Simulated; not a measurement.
**Molecular dynamics, with input and output: C$_{2}$H$_{9}$InOSi (part 1 of 2)**

- system: C$_{2}$H$_{9}$InOSi
- method: UKS r2SCAN-d3bjatm/def2-SVP

The geometry comes from this level: PBE0-D4/def2-TZVP. Figures and captions count atoms from 1; the log counts them from 0 in places.

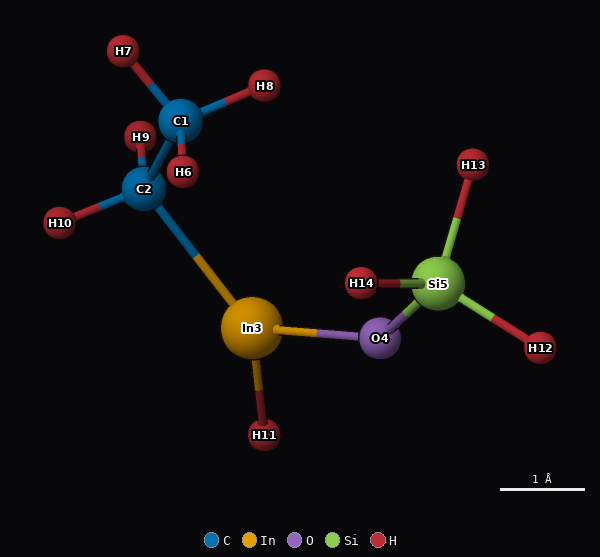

Fig. 1: The structure as given in the input (ball-and-stick view, seen at a tilt; atoms are numbered from 1 in the order of the input). Sticks mark near contacts. Bond lengths as drawn: C–C 1.52 Å, C–H 1.09 Å, C–In 2.15 Å, H–In 1.71 Å, H–Si 1.49 to 1.50 Å, In–O 2.00 Å and O–Si 1.62 Å.

Results in brief:

```tsv
quantity	value
outcome	finished
mean temperature over the second half	563 K
trajectory	30 steps, 15 fs
ensemble	nvt_nose_hoover
temperature in the input	1000 K
time step	0.5 fs
potential energy (last step)	−17312.5051 eV
mean-field energy (last step)	−17312.4149 eV
dispersion energy (last step)	−0.0902 eV
SCF solution under orbital rotations (last step)	stable
largest force (length of the vector) (last step)	2.788 eV/Å
dipole moment (last step)	3.07 D
hardware	2 CPU threads, shared host
wall time	3.8 min (CPU time 7.6 min)
peak memory	0.69 GiB
```

So short a trajectory is not equilibrated. The temperature stays far from the 1000 K of the thermostat over the second half: the run isn't equilibrated.

Input:
```yaml
crystal:
  periodic: [false, false, false]
  atoms:
    - {symbol: C, position_ang: [0.148967, 0.385031, 1.618373]}
    - {symbol: C, position_ang: [0.027507, -1.126049, 1.487507]}
    - {symbol: In, position_ang: [-0.173822, -1.811272, -0.539022]}
    - {symbol: O, position_ang: [-0.165562, -0.287979, -1.841164]}
    - {symbol: Si, position_ang: [-0.053344, 1.314499, -2.010487]}
    - {symbol: H, position_ang: [1.022020, 0.772869, 1.088665]}
    - {symbol: H, position_ang: [0.246006, 0.682849, 2.667296]}
    - {symbol: H, position_ang: [-0.723640, 0.902534, 1.213338]}
    - {symbol: H, position_ang: [-0.838082, -1.505849, 2.038297]}
    - {symbol: H, position_ang: [0.899119, -1.634610, 1.909902]}
    - {symbol: H, position_ang: [-0.342634, -3.267349, -1.416526]}
    - {symbol: H, position_ang: [-0.127419, 1.693822, -3.449908]}
    - {symbol: H, position_ang: [-1.153591, 2.033353, -1.297193]}
    - {symbol: H, position_ang: [1.234474, 1.848151, -1.469087]}
basis:
  gaussian: {orbitals: def2-SVP}
magnetization: {spin_polarized: true, initial_magnetization: 0}
hamiltonian: {xc: {name: r2SCAN}, dispersion: d3bjatm}
md: {timestep: 0.5 fs, n_steps: 30, ensemble: nvt_nose_hoover, temperature: 1000, initial_velocities: maxwell_boltzmann, seed: 441}
```

Launched with:
```bash
dft run in.yaml --threads 2 --pin off --events-out ev --progress --plain --max-ram 32768MiB --backend cpu
```

Output:
```
Functional definition: r2SCAN
  name "r2SCAN"
  cite "Furness, Kaplan, Ning, Perdew & Sun, J. Phys. Chem. Lett. 11, 8208 (2020) doi:10.1021/acs.jpclett.0c02405"
  cite "Furness, Kaplan, Ning, Perdew & Sun, J. Phys. Chem. Lett. 11, 9248 (2020) doi:10.1021/acs.jpclett.0c03077"
  parent r2scan
  parameter k0 = 0.174
  parameter k1 = 0.065
  parameter a1 = 4.9479
  exchange = r2scan_x(k0 = k0, k1 = k1, a1 = a1)
  correlation = r2scan_c
1493 factors; their error is unknown
mean field evaluation 1: about -17298.7711 eV, gradient 5.6e1 eV
mean field evaluation 2: about -17220.4353 eV, gradient 1.3e2 eV
mean field evaluation 4: about -17312.4545 eV, gradient 1.1e1 eV
mean field evaluation 8: about -17313.0853 eV, gradient 2.8e-1 eV
mean field evaluation 16: about -17313.0195 eV, gradient 1.5e-4 eV
mean field -17313.01954142 eV, -636.2417329609 hartree, gradient 5.7e-5 eV, S^2 0.000000; 0 other end points of the search recorded, 0 dependent functions left out
the calculation of the forces begins
reference -17313.01956145 eV, -636.2417336971 hartree; 32, 32 occupied and 99, 99 virtual orbitals, 1493 factors
md step     0: t =     0.00 fs  T =  1000.0 K  F+E_penalty+E_count = -17313.11011949 eV  E_kin = 1.551120 eV  conserved = -17311.55899950 eV  (33 SCF iters)
these checks for a lower state are left out or cut short: starts, cluster_reference, orbital_swaps, neighbouring_geometries, increment
1493 factors; their error is unknown
mean field -17312.99551560 eV, -636.2408500284 hartree, gradient 1.3e-5 eV, S^2 0.000000; 0 other end points of the search recorded, 0 dependent functions left out
the calculation of the forces begins
reference -17312.99553567 eV, -636.2408507661 hartree; 32, 32 occupied and 99, 99 virtual orbitals, 1493 factors
md step     1: t =     0.50 fs  T =   985.0 K  F+E_penalty+E_count = -17313.08599904 eV  E_kin = 1.527848 eV  conserved = -17311.55815153 eV  (36 SCF iters)
[... from here on the SCF iterations and repeated set-up lines of each step are left out, up to the last step ...]
md step     2: t =     1.00 fs  T =   932.3 K  F+E_penalty+E_count = -17313.00285298 eV  E_kin = 1.446059 eV  conserved = -17311.55679521 eV  (36 SCF iters)
md step     3: t =     1.50 fs  T =   854.1 K  F+E_penalty+E_count = -17312.88013619 eV  E_kin = 1.324769 eV  conserved = -17311.55537490 eV  (35 SCF iters)
md step     4: t =     2.00 fs  T =   764.0 K  F+E_penalty+E_count = -17312.73922116 eV  E_kin = 1.185108 eV  conserved = -17311.55413637 eV  (35 SCF iters)
md step     5: t =     2.50 fs  T =   674.5 K  F+E_penalty+E_count = -17312.59928155 eV  E_kin = 1.046154 eV  conserved = -17311.55317711 eV  (36 SCF iters)
md step     6: t =     3.00 fs  T =   595.1 K  F+E_penalty+E_count = -17312.47545458 eV  E_kin = 0.923032 eV  conserved = -17311.55251128 eV  (36 SCF iters)
md step     7: t =     3.50 fs  T =   532.8 K  F+E_penalty+E_count = -17312.37836750 eV  E_kin = 0.826383 eV  conserved = -17311.55212481 eV  (35 SCF iters)
md step     8: t =     4.00 fs  T =   491.5 K  F+E_penalty+E_count = -17312.31420374 eV  E_kin = 0.762399 eV  conserved = -17311.55201176 eV  (35 SCF iters)
md step     9: t =     4.50 fs  T =   472.5 K  F+E_penalty+E_count = -17312.28474609 eV  E_kin = 0.732845 eV  conserved = -17311.55218914 eV  (35 SCF iters)
md step    10: t =     5.00 fs  T =   473.8 K  F+E_penalty+E_count = -17312.28716405 eV  E_kin = 0.734862 eV  conserved = -17311.55268870 eV  (36 SCF iters)
md step    11: t =     5.50 fs  T =   490.4 K  F+E_penalty+E_count = -17312.31368884 eV  E_kin = 0.760678 eV  conserved = -17311.55351882 eV  (36 SCF iters)
md step    12: t =     6.00 fs  T =   514.4 K  F+E_penalty+E_count = -17312.35176503 eV  E_kin = 0.797823 eV  conserved = -17311.55459526 eV  (36 SCF iters)
md step    13: t =     6.50 fs  T =   535.7 K  F+E_penalty+E_count = -17312.38571546 eV  E_kin = 0.830888 eV  conserved = -17311.55565285 eV  (35 SCF iters)
md step    14: t =     7.00 fs  T =   545.3 K  F+E_penalty+E_count = -17312.40109561 eV  E_kin = 0.845896 eV  conserved = -17311.55622127 eV  (35 SCF iters)
md step    15: t =     7.50 fs  T =   539.8 K  F+E_penalty+E_count = -17312.39179899 eV  E_kin = 0.837223 eV  conserved = -17311.55581409 eV  (35 SCF iters)
md step    16: t =     8.00 fs  T =   524.6 K  F+E_penalty+E_count = -17312.36667013 eV  E_kin = 0.813706 eV  conserved = -17311.55443412 eV  (36 SCF iters)
md step    17: t =     8.50 fs  T =   513.9 K  F+E_penalty+E_count = -17312.34834759 eV  E_kin = 0.797075 eV  conserved = -17311.55298770 eV  (36 SCF iters)
md step    18: t =     9.00 fs  T =   521.2 K  F+E_penalty+E_count = -17312.35928574 eV  E_kin = 0.808489 eV  conserved = -17311.55277569 eV  (34 SCF iters)
md step    19: t =     9.50 fs  T =   548.7 K  F+E_penalty+E_count = -17312.40305150 eV  E_kin = 0.851166 eV  conserved = -17311.55415705 eV  (36 SCF iters)
md step    20: t =    10.00 fs  T =   584.0 K  F+E_penalty+E_count = -17312.45936208 eV  E_kin = 0.905899 eV  conserved = -17311.55606437 eV  (36 SCF iters)
md step    21: t =    10.50 fs  T =   609.3 K  F+E_penalty+E_count = -17312.49923125 eV  E_kin = 0.945070 eV  conserved = -17311.55712954 eV  (35 SCF iters)
md step    22: t =    11.00 fs  T =   613.4 K  F+E_penalty+E_count = -17312.50501600 eV  E_kin = 0.951523 eV  conserved = -17311.55685596 eV  (35 SCF iters)
md step    23: t =    11.50 fs  T =   597.5 K  F+E_penalty+E_count = -17312.47866002 eV  E_kin = 0.926777 eV  conserved = -17311.55565590 eV  (34 SCF iters)
md step    24: t =    12.00 fs  T =   571.5 K  F+E_penalty+E_count = -17312.43648923 eV  E_kin = 0.886413 eV  conserved = -17311.55426261 eV  (35 SCF iters)
md step    25: t =    12.50 fs  T =   547.9 K  F+E_penalty+E_count = -17312.39855702 eV  E_kin = 0.849904 eV  conserved = -17311.55325401 eV  (35 SCF iters)
md step    26: t =    13.00 fs  T =   536.3 K  F+E_penalty+E_count = -17312.37977687 eV  E_kin = 0.831927 eV  conserved = -17311.55287230 eV  (35 SCF iters)
md step    27: t =    13.50 fs  T =   540.5 K  F+E_penalty+E_count = -17312.38590821 eV  E_kin = 0.838319 eV  conserved = -17311.55304935 eV  (34 SCF iters)
md step    28: t =    14.00 fs  T =   558.7 K  F+E_penalty+E_count = -17312.41422563 eV  E_kin = 0.866610 eV  conserved = -17311.55354274 eV  (35 SCF iters)
md step    29: t =    14.50 fs  T =   586.2 K  F+E_penalty+E_count = -17312.45694927 eV  E_kin = 0.909289 eV  conserved = -17311.55409366 eV  (35 SCF iters)
these checks for a lower state are left out or cut short: starts, cluster_reference, orbital_swaps, neighbouring_geometries, increment
1493 factors; their error is unknown
mean field -17312.41483536 eV, -636.2195104232 hartree, gradient 1.1e-5 eV, S^2 0.000000; 0 other end points of the search recorded, 0 dependent functions left out
the calculation of the forces begins
reference -17312.41485526 eV, -636.2195111545 hartree; 32, 32 occupied and 99, 99 virtual orbitals, 1493 factors
1493 factors; their error is unknown
mean field evaluation 256: about -17312.4722 eV, gradient 9.7e-1 eV
mean field -17312.41483536 eV, -636.2195104232 hartree, gradient 1.5e-5 eV, S^2 0.000000; 1 other end points of the search recorded, 0 dependent functions left out
the calculation of the forces begins
reference -17312.41485526 eV, -636.2195111545 hartree; 32, 32 occupied and 99, 99 virtual orbitals, 1493 factors
md step    30: t =    15.00 fs  T =   617.3 K  F+E_penalty+E_count = -17312.50508374 eV  E_kin = 0.957527 eV  conserved = -17311.55454206 eV  (34 SCF iters)
```

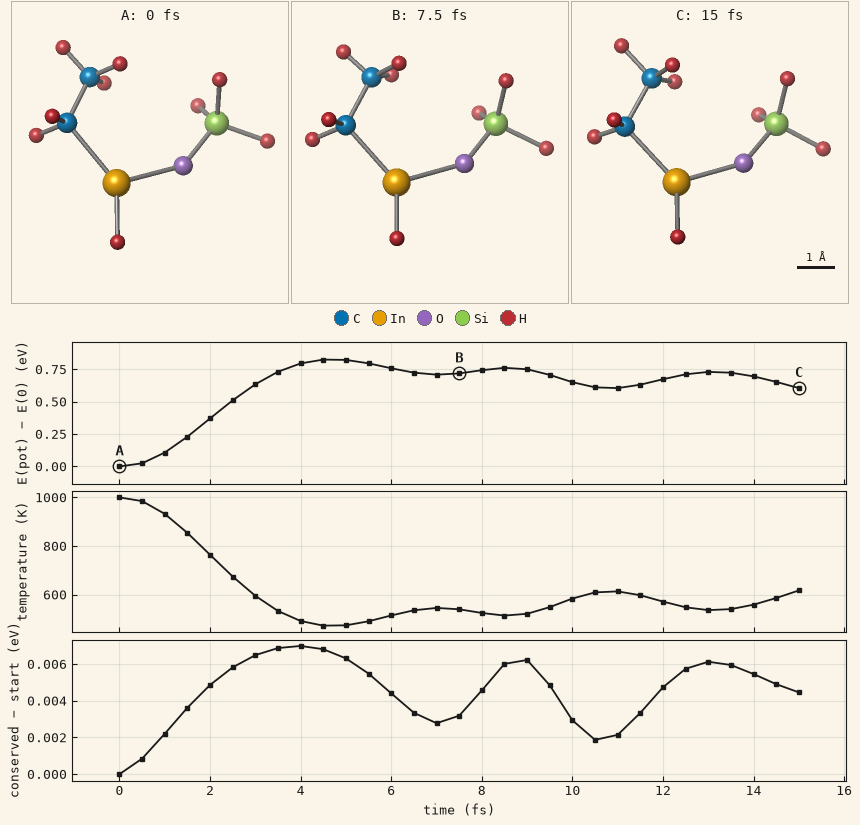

Fig. 2: Frames of the molecular dynamics (ball-and-stick, seen at a tilt) above the curves, on which the letters mark them. The trajectory kept here has 31 frames over 15 fs. The temperature starts at 1000 K, ranges from 472 to 1000 K and averages 563 K over the second half. The potential energy ends 0.605 eV above its first value. The conserved quantity stays within 0.007 eV. After an unweighted best fit of the last frame on the first, the root-mean-square displacement is 0.22 Å, and H6 has moved furthest (0.44 Å).

```
Total energy: -17312.50510364 eV, -636.2228277214 hartree
Atom 0 at     0.237566     0.330576     1.549376 Å, force    -0.248144    -0.087199     2.719238 eV/Å
Atom 1 at    -0.062331    -1.217450     1.482632 Å, force    -0.239607     1.926042     0.561327 eV/Å
Atom 2 at    -0.186177    -1.787734    -0.530526 Å, force     0.264674    -1.754555    -0.527824 eV/Å
Atom 3 at     0.028737    -0.319911    -1.821578 Å, force    -0.029001     1.003084    -0.217433 eV/Å
Atom 4 at    -0.123001     1.315721    -2.011272 Å, force     0.462992    -0.996727    -0.965357 eV/Å
Atom 5 at     1.286721     0.478231     1.237255 Å, force    -0.291506     0.317909    -0.395948 eV/Å
Atom 6 at     0.277581     0.682843     2.725067 Å, force    -0.393224    -0.626115    -2.687916 eV/Å
Atom 7 at    -0.489441     0.979780     0.980128 Å, force     0.697119    -0.413797     0.538519 eV/Å
Atom 8 at    -0.976660    -1.508477     2.060945 Å, force     0.814730    -0.029455    -0.118339 eV/Å
Atom 9 at     0.877340    -1.688960     1.805726 Å, force    -0.364984    -0.552759     0.466420 eV/Å
Atom 10 at     0.043906    -3.328070    -1.358595 Å, force    -0.232930     0.382871     0.126195 eV/Å
Atom 11 at    -0.294830     1.496003    -3.461344 Å, force    -0.010391     0.325357    -0.526223 eV/Å
Atom 12 at    -1.335457     1.887288    -1.442193 Å, force    -0.539016     0.333424     0.680345 eV/Å
Atom 13 at     1.105988     2.056765    -1.638697 Å, force     0.109288     0.171919     0.346996 eV/Å
Dipole moment:    -0.101423    -0.234187     0.585133 e Å
```

Trajectory as extended XYZ (Å, eV, eV/Å), 15 of the 31 frames kept, from step=0 to step=30:
```
14
Properties=species:S:1:pos:R:3:forces:R:3 step=0 time_fs=0.0 energy=-17313.11012 temperature=1000.0
C     0.1490    0.3850    1.6184   -0.0188  -0.2010  -0.0495
C     0.0275   -1.1260    1.4875    0.0112   0.2276  -0.0633
In   -0.1738   -1.8113   -0.5390   -0.0183  -0.3342   0.0615
O    -0.1656   -0.2880   -1.8412   -0.0576  -0.6294  -0.1040
Si   -0.0533    1.3145   -2.0105    0.0477   0.7005  -0.0844
H     1.0220    0.7729    1.0887    0.2516   0.1251  -0.1403
H     0.2460    0.6828    2.6673    0.0285   0.0998   0.2920
H    -0.7236    0.9025    1.2133   -0.2477   0.1619  -0.1035
H    -0.8381   -1.5058    2.0383   -0.2613  -0.1413   0.1617
H     0.8991   -1.6346    1.9099    0.2591  -0.1797   0.1241
H    -0.3426   -3.2673   -1.4165   -0.0104  -0.0794  -0.0535
H    -0.1274    1.6938   -3.4499   -0.0032   0.0689  -0.1178
H    -1.1536    2.0334   -1.2972   -0.0975   0.0990   0.0466
H     1.2345    1.8482   -1.4691    0.1168   0.0822   0.0305
14
Properties=species:S:1:pos:R:3:forces:R:3 step=2 time_fs=1.0 energy=-17313.00285 temperature=932.3
C     0.1558    0.3833    1.6056   -0.3977   0.0621   1.8822
C     0.0220   -1.1354    1.4862   -0.3883   0.3862  -0.0824
In   -0.1748   -1.8094   -0.5383    0.0342  -0.2335   0.0739
O    -0.1523   -0.2813   -1.8420   -0.0849  -1.1509   0.0843
Si   -0.0570    1.3090   -2.0072   -0.3155   1.6687  -0.5992
H     1.0307    0.7627    1.0899    0.5702   0.1563  -0.1626
H     0.2352    0.6784    2.7221    0.0139  -0.2517  -1.4499
H    -0.6956    0.9537    1.2048   -0.1584  -0.1763  -0.0368
H    -0.8287   -1.5502    2.0486   -0.2398   0.1703  -0.0014
H     0.8736   -1.6545    1.9179    0.6117  -0.1754   0.1236
H    -0.3096   -3.2624   -1.4004   -0.0439  -0.2170  -0.1664
H    -0.1425    1.6730   -3.4947    0.0362  -0.0361   0.5661
H    -1.2206    2.0396   -1.3024    0.5505  -0.2345  -0.2419
H     1.2546    1.8557   -1.4928   -0.1882   0.0318   0.0103
```

Hardware used: 2 threads of AMD EPYC 7R13. The machine was shared, and the program was a development build.
